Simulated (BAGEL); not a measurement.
**C3H6O (acetone): HF/3-21G (density fitting with qzvpp-jkfit)**

Aim: the vertical ionisation energy of C3H6O (acetone) at HF/3-21G (density fitting with qzvpp-jkfit), from 2 runs. 

The calculation is run with BAGEL 1.2.2.

3 further runs of the same task are left out: 3 set aside as unsound or not needed. Runs told in other sessions of the task aren't counted.

**What was measured.**

From NIST CCCBDB, for the gas: dipole moment 2.88 D.

The results are compared with them further down.

## (1) The structure to begin with

The species is C3H6O (10 atoms), meant as a singlet with charge 0. SMILES: `CC(C)=O`. The shape is that of a PBE0-D4/def2-TZVP optimisation.

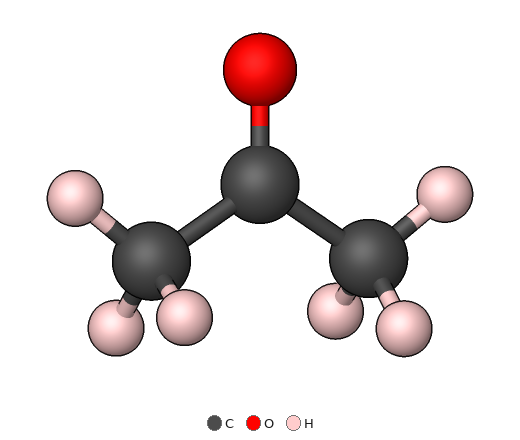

The structure, seen from a chosen angle (carbon dark grey, oxygen red, hydrogen pink).

## (2) The energy at HF/3-21G (density fitting with qzvpp-jkfit)

Input file input.json:

```json
{ "bagel": [

{
  "title": "molecule",
  "basis": "3-21g",
  "df_basis": "qzvpp-jkfit",
  "angstrom": true,
  "geometry": [
    { "atom": "C", "xyz": [      -0.763500,       0.843700,      -0.605500 ] },
    { "atom": "C", "xyz": [       0.498000,       0.046700,      -0.400600 ] },
    { "atom": "C", "xyz": [       0.525100,      -0.866200,       0.797100 ] },
    { "atom": "O", "xyz": [       1.435000,       0.134800,      -1.154100 ] },
    { "atom": "H", "xyz": [      -1.637300,       0.186500,      -0.611300 ] },
    { "atom": "H", "xyz": [      -0.898500,       1.540800,       0.227000 ] },
    { "atom": "H", "xyz": [      -0.707800,       1.399400,      -1.539600 ] },
    { "atom": "H", "xyz": [      -0.233900,      -1.646100,       0.683600 ] },
    { "atom": "H", "xyz": [       1.506700,      -1.325600,       0.895800 ] },
    { "atom": "H", "xyz": [       0.276100,      -0.314000,       1.707400 ] }
  ]
},

{ "title": "hf" },

{ "title": "print", "file": "orbitals.molden", "orbitals": true }

]}
```

Run with:

```
$ BAGEL_NUM_THREADS=1 BAGEL input.json > input.out
```

Standard output:

```text
* using 1 threads per process

  ===============================================================
  ===============================================================

  *** Geometry ***

  { "atom" : "C", "xyz" : [     -1.442806,      1.594362,     -1.144229 ] },
  { "atom" : "C", "xyz" : [      0.941084,      0.088250,     -0.757024 ] },
  { "atom" : "C", "xyz" : [      0.992295,     -1.636881,      1.506301 ] },
  { "atom" : "O", "xyz" : [      2.711757,      0.254735,     -2.180933 ] },
  { "atom" : "H", "xyz" : [     -3.094049,      0.352434,     -1.155190 ] },
  { "atom" : "H", "xyz" : [     -1.697919,      2.911690,      0.428968 ] },
  { "atom" : "H", "xyz" : [     -1.337548,      2.644483,     -2.909422 ] },
  { "atom" : "H", "xyz" : [     -0.442007,     -3.110678,      1.291817 ] },
  { "atom" : "H", "xyz" : [      2.847250,     -2.505021,      1.692817 ] },
  { "atom" : "H", "xyz" : [      0.521753,     -0.593374,      3.226518 ] },

  Number of auxiliary basis functions:      410

  Since a DF basis is specified, we compute 2- and 3-index integrals:
    o Being stored without compression. Storage requirement is 0.008 GB

  Number of basis functions:       48
  Number of electrons      :       32

    * METHOD: MOLECULE                             0.13

  *** RHF ***

  === Nuclear Repulsion ===
   119.9187136034

      * DIIS with orbital gradients will be used.

  === RHF iteration (3-21g) ===
      0       -190.72711963          0.02814948           0.02
      1       -190.82198350          0.02030001           0.02
      2       -190.88341782          0.00277076           0.02
      3       -190.88592750          0.00100101           0.02
      4       -190.88632725          0.00035618           0.02
      5       -190.88641950          0.00008991           0.02
      6       -190.88642254          0.00002132           0.03
      7       -190.88642271          0.00000684           0.02
      8       -190.88642272          0.00000179           0.02
      9       -190.88642272          0.00000047           0.02
     10       -190.88642272          0.00000017           0.02
     11       -190.88642272          0.00000005           0.02
     12       -190.88642272          0.00000002           0.02
     13       -190.88642272          0.00000001           0.02
    * SCF iteration converged.

    * Permanent dipole moment:
           (    0.953291,     0.089440,    -0.766777) a.u.

    * METHOD: HF                                   0.42

    * METHOD: PRINT                                0.01

  ===============================================================
```

Wall time 0.69 s (1 thread of Arm Neoverse V1, shared host).

## (3) The doublet cation at the same level

Input file hf.json:

```json
{ "bagel" : [

{
  "title" : "molecule",
  "basis" : "3-21g",
  "df_basis" : "qzvpp-jkfit",
  "angstrom" : true,
  "geometry" : [
    { "atom" : "C", "xyz" : [   -0.763500,    0.843700,   -0.605500 ] },
    { "atom" : "C", "xyz" : [    0.498000,    0.046700,   -0.400600 ] },
    { "atom" : "C", "xyz" : [    0.525100,   -0.866200,    0.797100 ] },
    { "atom" : "O", "xyz" : [    1.435000,    0.134800,   -1.154100 ] },
    { "atom" : "H", "xyz" : [   -1.637300,    0.186500,   -0.611300 ] },
    { "atom" : "H", "xyz" : [   -0.898500,    1.540800,    0.227000 ] },
    { "atom" : "H", "xyz" : [   -0.707800,    1.399400,   -1.539600 ] },
    { "atom" : "H", "xyz" : [   -0.233900,   -1.646100,    0.683600 ] },
    { "atom" : "H", "xyz" : [    1.506700,   -1.325600,    0.895800 ] },
    { "atom" : "H", "xyz" : [    0.276100,   -0.314000,    1.707400 ] }
  ]
},
{ "title" : "uhf", "charge" : 1, "nopen" : 1 },
{ "title" : "print", "file" : "orbitals.molden", "orbitals" : true }

]}
```

Run with:

```
$ BAGEL_NUM_THREADS=1 BAGEL hf.json > hf.out
```

Standard output:

```text
* using 1 threads per process

  ===============================================================
  ===============================================================

  *** Geometry ***

  { "atom" : "C", "xyz" : [     -1.442806,      1.594362,     -1.144229 ] },
  { "atom" : "C", "xyz" : [      0.941084,      0.088250,     -0.757024 ] },
  { "atom" : "C", "xyz" : [      0.992295,     -1.636881,      1.506301 ] },
  { "atom" : "O", "xyz" : [      2.711757,      0.254735,     -2.180933 ] },
  { "atom" : "H", "xyz" : [     -3.094049,      0.352434,     -1.155190 ] },
  { "atom" : "H", "xyz" : [     -1.697919,      2.911690,      0.428968 ] },
  { "atom" : "H", "xyz" : [     -1.337548,      2.644483,     -2.909422 ] },
  { "atom" : "H", "xyz" : [     -0.442007,     -3.110678,      1.291817 ] },
  { "atom" : "H", "xyz" : [      2.847250,     -2.505021,      1.692817 ] },
  { "atom" : "H", "xyz" : [      0.521753,     -0.593374,      3.226518 ] },

  Number of auxiliary basis functions:      410

  Since a DF basis is specified, we compute 2- and 3-index integrals:
    o Being stored without compression. Storage requirement is 0.008 GB

  Number of basis functions:       48
  Number of electrons      :       32

    * METHOD: MOLECULE                             0.13

  *** Open-shell HF ***

  === Nuclear Repulsion ===
   119.9187136034

      * DIIS with orbital gradients will be used.

  === UHF iteration (3-21g) ===
      0       -190.40101460          0.04914692           0.05
      1       -190.48478393          0.04493840           0.05
      2       -190.51749430          0.03557316           0.06
      3       -190.57246031          0.00516954           0.05
      4       -190.57987983          0.00283830           0.05
      5       -190.58291341          0.00090272           0.05
      6       -190.58320581          0.00020767           0.05
      7       -190.58325030          0.00005218           0.05
      8       -190.58326318          0.00002037           0.05
      9       -190.58326898          0.00001838           0.05
     10       -190.58327186          0.00001507           0.05
     11       -190.58327725          0.00000945           0.05
     12       -190.58327901          0.00000366           0.05
     13       -190.58327905          0.00000199           0.05
     14       -190.58327906          0.00000080           0.05
     15       -190.58327907          0.00000043           0.05
     16       -190.58327908          0.00000018           0.05
     17       -190.58327908          0.00000009           0.05
     18       -190.58327908          0.00000006           0.05
     19       -190.58327908          0.00000005           0.05
     20       -190.58327908          0.00000003           0.05
     21       -190.58327908          0.00000002           0.05
     22       -190.58327908          0.00000002           0.05
     23       -190.58327908          0.00000001           0.05
    * SCF iteration converged.

    * S^2 (UHF) is 0.7757

    * Permanent dipole moment:
           (    0.607915,     0.056907,    -0.489105) a.u.

    * METHOD: UHF                                  1.25

    * METHOD: PRINT                                0.01

  ===============================================================
```

Run time: 1.5 s. Hardware: 1 thread of Arm Neoverse V1, shared host.

## (4) Summary of results

At HF/3-21G (density fitting with qzvpp-jkfit):

```
                                          quantity          value
                       singlet C3H6O: total energy  -190.88642 Eh
                      singlet C3H6O: dipole moment         3.12 D
                        singlet C3H6O: HOMO energy      -10.95 eV
                        singlet C3H6O: LUMO energy        4.56 eV
                      singlet C3H6O: HOMO–LUMO gap       15.51 eV
                      doublet cation: total energy  -190.58328 Eh
                              doublet cation: ⟨S²⟩          0.776
vertical ionisation energy (to the doublet cation)       8.249 eV
```

Removing an electron at fixed nuclei costs 8.25 eV (796 kJ/mol). The negative HOMO energy of the first species, 10.95 eV, lies 2.70 eV above that difference. At HF/3-21G: The measured dipole moment is 2.88 D (NIST CCCBDB); the computed value is 0.24 D (8 %) too high.
